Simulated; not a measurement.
# Relaxation around Zr on the Sn site in SnO₂

Zr on the Sn site in SnO₂, a crystal with space group P4₂/mnm: charge state +1, in a supercell of 72 atoms whose total spin moment was set to 1 μB. The atoms were relaxed with r²SCAN.

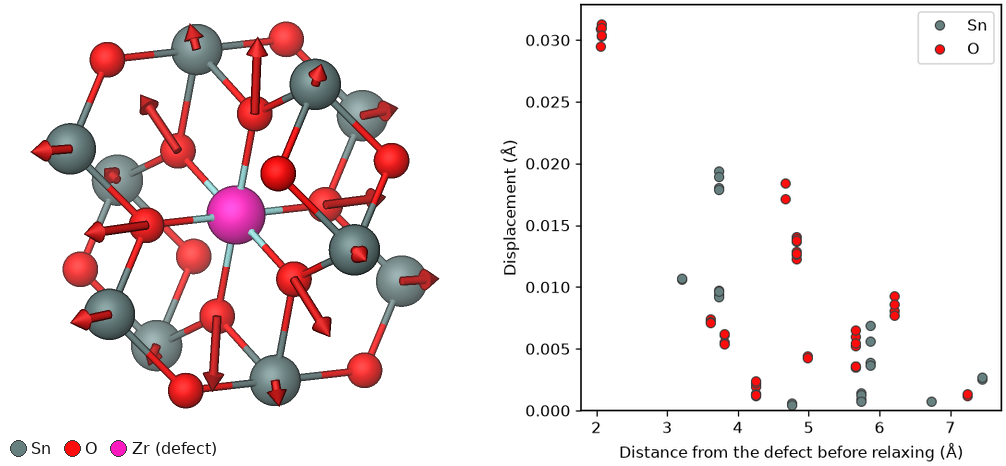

Left: the surroundings of the defect before relaxing, with arrows 48 times as long as the displacements. Right: how far each other atom moves.

The nearest neighbours of the Zr atom are six O. Their distance from it grows from 2.06 to 2.09 Å on average. The largest displacement of another atom is 0.03 Å; beyond 4.8 Å, half the shortest distance between a defect and its periodic image, no atom moves by more than 0.02 Å.

Run time: 5.8 min on 4 threads of Arm Neoverse V1, shared host (relaxation of atoms, r2SCAN, spin-polarised, ZrSn23O48, 72 atoms, charge +1, k-mesh 1×1×1, cutoff 500 eV).
